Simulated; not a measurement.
## Geometry relaxation of SiH4

System: SiH4.
Method: RKS PBE0-D4/def2-TZVP.

Figures and captions count atoms from 1; the log counts them from 0 in places.

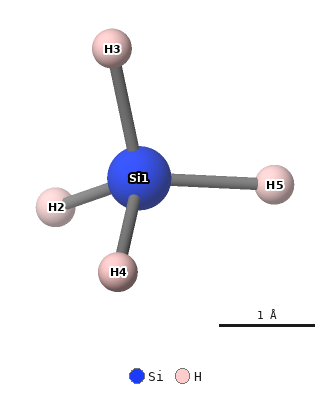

The structure as given in the input (ball-and-stick view, seen at a tilt; atoms are numbered from 1 in the order of the input). Bond lengths as drawn: H–Si 1.48 to 1.49 Å.

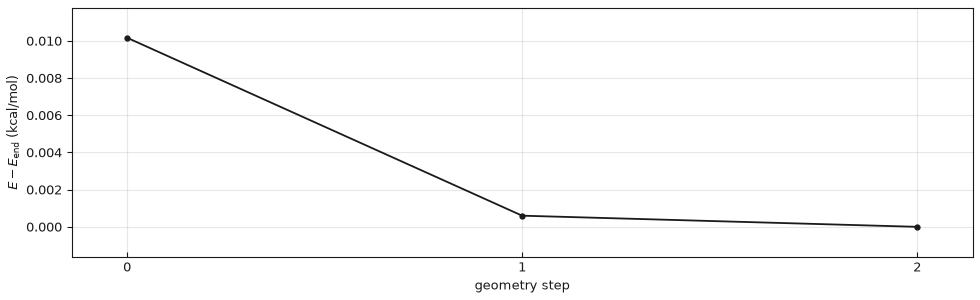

Progress of the relaxation, step by step (the first geometry is step 0 here and step 1 in the log). After 2 geometry steps the energy has fallen by 0.01 kcal/mol. The largest force component goes from 0.11 to 0.0026 eV/Å. The largest move after the best rigid fit is that of Si1, 0.006 Å. Largest moves by element: Si 0.006 Å, H 0.005 Å. (Atoms are counted from 1 in the order of the input.)

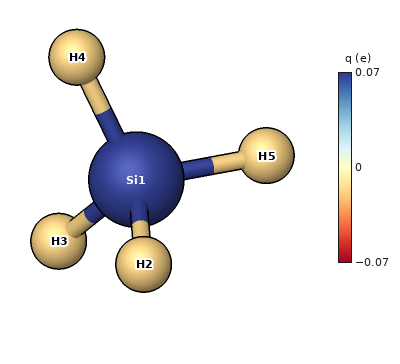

Mulliken charges, as the colour of each atom (ball-and-stick view, seen at a tilt; atoms are numbered from 1 in the order of the input; Mulliken charges depend strongly on the basis). By element: Si +0.07 and H −0.02 e.

The input and output of the run follow.

**Input file**
```yaml
crystal:
  periodic: [false, false, false]
  atoms:
    - {symbol: Si, position_ang: [0.330703, 1.967500, -0.416155]}
    - {symbol: H, position_ang: [1.756063, 1.815756, -0.795192]}
    - {symbol: H, position_ang: [0.180518, 1.822741, 1.054086]}
    - {symbol: H, position_ang: [-0.164717, 3.303080, -0.834347]}
    - {symbol: H, position_ang: [-0.478045, 0.918891, -1.091571]}
basis:
  gaussian: {orbitals: def2-TZVP}
hamiltonian: {xc: pbe0, dispersion: d4}
relax: {f_tol: 0.005, max_steps: 200}
```

Launch command:
```bash
dft run in.yaml --threads 8 --pin off --events-out ev --progress --plain --max-ram 19148MiB
```

**The program's output**
```
Functional definition: PBE0
  name "PBE0"
  cite "Adamo & Barone, J. Chem. Phys. 110, 6158 (1999) doi:10.1063/1.478522"
  cite "Perdew, Burke & Ernzerhof, Phys. Rev. Lett. 77, 3865 (1996) doi:10.1103/PhysRevLett.77.3865"
  parent pbe
  parameter a = 0.25
  parameter kappa = 0.804
  parameter beta = 0.06672455060314922
  exchange = (1 - a)*pbe_x(kappa = kappa, mu = beta*pi^2/3) + a*exact_x
  correlation = pbe_c(beta = beta)
444 factors; their error is unknown
mean field evaluation 1: about -7938.7873 eV, gradient 8.5e0 eV
mean field evaluation 2: about -7939.0063 eV, gradient 3.9e0 eV
mean field evaluation 4: about -7939.0507 eV, gradient 8.0e-2 eV
mean field evaluation 8: about -7939.0850 eV, gradient 4.8e-4 eV
mean field -7939.08495882 eV, -291.7559909317 hartree, gradient 1.6e-5 eV, S^2 0.000000; 0 other end points of the search recorded, 0 dependent functions left out
the calculation of the forces begins
reference -7939.08498512 eV, -291.7559918981 hartree; 9, 9 occupied and 52, 52 virtual orbitals, 444 factors
relax step   1: F+E_penalty+E_count = -7939.11954028 eV  Δ(F+E_penalty+E_count) = +0.000e0 eV  max|allowed force component| = 1.140e-1 eV/Å  Δτ_max = 0.0000 Å  (18 SCF iters, accepted)
these checks for a lower state are left out or cut short: starts, cluster_reference, orbital_swaps, neighbouring_geometries, increment
444 factors; their error is unknown
mean field evaluation 16: about -7939.0854 eV, gradient 2.8e-5 eV
mean field -7939.08537358 eV, -291.7560061737 hartree, gradient 2.8e-5 eV, S^2 0.000000; 0 other end points of the search recorded, 0 dependent functions left out
the calculation of the forces begins
reference -7939.08539988 eV, -291.7560071402 hartree; 9, 9 occupied and 52, 52 virtual orbitals, 444 factors
relax step   2: F+E_penalty+E_count = -7939.11995504 eV  Δ(F+E_penalty+E_count) = -4.148e-4 eV  max|allowed force component| = 1.414e-2 eV/Å  Δτ_max = 0.0069 Å  (20 SCF iters, accepted)
these checks for a lower state are left out or cut short: starts, cluster_reference, orbital_swaps, neighbouring_geometries, increment
444 factors; their error is unknown
mean field -7939.08540015 eV, -291.7560071503 hartree, gradient 4.5e-5 eV, S^2 0.000000; 0 other end points of the search recorded, 0 dependent functions left out
the calculation of the forces begins
reference -7939.08542645 eV, -291.7560081168 hartree; 9, 9 occupied and 52, 52 virtual orbitals, 444 factors
relax step   3: F+E_penalty+E_count = -7939.11998138 eV  Δ(F+E_penalty+E_count) = -2.634e-5 eV  max|allowed force component| = 2.589e-3 eV/Å  Δτ_max = 0.0017 Å  (15 SCF iters, accepted)
444 factors; their error is unknown
mean field evaluation 32: about -7939.0854 eV, gradient 2.9e-5 eV
mean field -7939.08540015 eV, -291.7560071503 hartree, gradient 4.5e-5 eV, S^2 0.000000; 1 other end points of the search recorded, 0 dependent functions left out
the calculation of the forces begins
reference -7939.08542645 eV, -291.7560081168 hartree; 9, 9 occupied and 52, 52 virtual orbitals, 444 factors
Total energy: -7939.12000768 eV, -291.7572789534 hartree
Atom 0 at     0.324882     1.965584    -0.416636 Å, force    -0.000146    -0.000075    -0.000061 eV/Å
Atom 1 at     1.753204     1.817607    -0.793481 Å, force     0.002589    -0.000362    -0.000755 eV/Å
Atom 2 at     0.184075     1.824157     1.054498 Å, force    -0.000394    -0.000272     0.002316 eV/Å
Atom 3 at    -0.160688     3.305098    -0.833755 Å, force    -0.000927     0.002083    -0.000654 eV/Å
Atom 4 at    -0.476951     0.915521    -1.093804 Å, force    -0.001123    -0.001373    -0.000846 eV/Å
Dipole moment:    -0.000021    -0.000009    -0.000000 e Å
```

**Trajectory as extended XYZ (Å, eV, eV/Å), 3 frames, from step=1 to step=3**
```
5
Properties=species:S:1:pos:R:3:forces:R:3 step=1 energy=-7939.11954
Si    0.3307    1.9675   -0.4162   -0.1140  -0.0406  -0.0063
H     1.7561    1.8158   -0.7952    0.0322   0.0074  -0.0009
H     0.1805    1.8227    1.0541    0.0253   0.0093  -0.0003
H    -0.1647    3.3031   -0.8343    0.0259   0.0132   0.0024
H    -0.4780    0.9189   -1.0916    0.0306   0.0107   0.0050
5
Properties=species:S:1:pos:R:3:forces:R:3 step=2 energy=-7939.11996
Si    0.3241    1.9654   -0.4168   -0.0081  -0.0032   0.0010
H     1.7521    1.8181   -0.7929    0.0141  -0.0037  -0.0054
H     0.1850    1.8246    1.0549   -0.0050  -0.0018  -0.0028
H    -0.1597    3.3058   -0.8336   -0.0053  -0.0031  -0.0007
H    -0.4770    0.9141   -1.0948    0.0042   0.0117   0.0079
5
Properties=species:S:1:pos:R:3:forces:R:3 step=3 energy=-7939.11998
Si    0.3249    1.9656   -0.4166   -0.0001  -0.0001  -0.0001
H     1.7532    1.8176   -0.7935    0.0026  -0.0004  -0.0008
H     0.1841    1.8242    1.0545   -0.0004  -0.0003   0.0023
H    -0.1607    3.3051   -0.8338   -0.0009   0.0021  -0.0007
H    -0.4770    0.9155   -1.0938   -0.0011  -0.0014  -0.0008
```

**Key numbers**

- outcome: converged
- total energy: −7939.1200 eV
- mean-field energy: −7939.0854 eV
- dispersion energy: −0.0346 eV
- SCF solution under orbital rotations: stable
- largest force (length of the vector) at the end: 0.003 eV/Å
- dipole moment: 0.00 D
- hardware: 8 threads of Arm Neoverse V2, 23 GiB of memory available, shared host
- peak memory: 0.54 GiB

Cost: the PBE0-D4/def2-TZVP relaxation behind this (5 atoms in its input) took 0.5 s on 8 threads of Arm Neoverse V2. The machine was shared, and the program was a development build.
